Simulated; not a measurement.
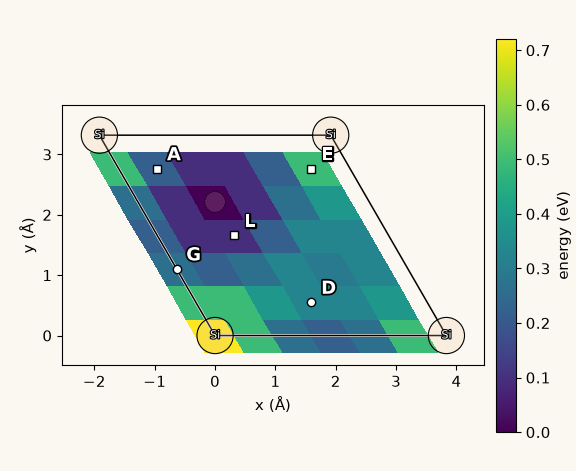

Si on a Si(111) slab cut from the Fd-3m phase, its upper half relaxed before the scan (16 atoms of substrate and one adsorbate in a 2 × 2 cell). 
- Si is moved over the surface cell at a fixed height above a rigid substrate; the origin of the map has the adsorbate above Si13; the height is held at 2.20 Å.
- Places are given modulo a cell vector. The map is drawn in real space over the plane of the surface.
- The scan uses a 6 × 6 grid; 10 points were computed and 26 follow by symmetry.
- Places are given in fractions of the 1 × 1 surface cell.
- Energies: eV, counted from the lowest grid point.
- Energies and slopes of some neighbouring points disagree (a jump in structure or state, or too coarse a mesh). The magnetic moment jumps between some neighbouring points. At a fixed height the lowest place need not be the adsorption site.
- All numbers below come from DFT PBE+D3(BJ), scalar-relativistic, plane waves, PAW. Settings: cutoff 420 eV, k-mesh 6×6×1, gaussian smearing 0.05 eV, spin-polarised.

Drawn: one coloured cell a grid point, labelled circles for the atoms of the top layer and small ones for the second layer, the outline of one cell of the plane, lettered points.

> Rank the lettered points by energy, lowest first.

L (0.095 eV), A (0.215 eV), G (0.263 eV), D (0.329 eV), E (0.493 eV).

PAW datasets: the set soft_1.

Cost: the run behind this (17 atoms in its input) took 50 min of wall time on one thread of AMD EPYC 7R43 (Zen 3). Launch command: `dft run input.yaml --threads 1 --pin off --max-ram 3072MiB --backend cpu --events-out ev --progress --plain --runs-dir out`. The host was shared with other jobs. The program was a development build.
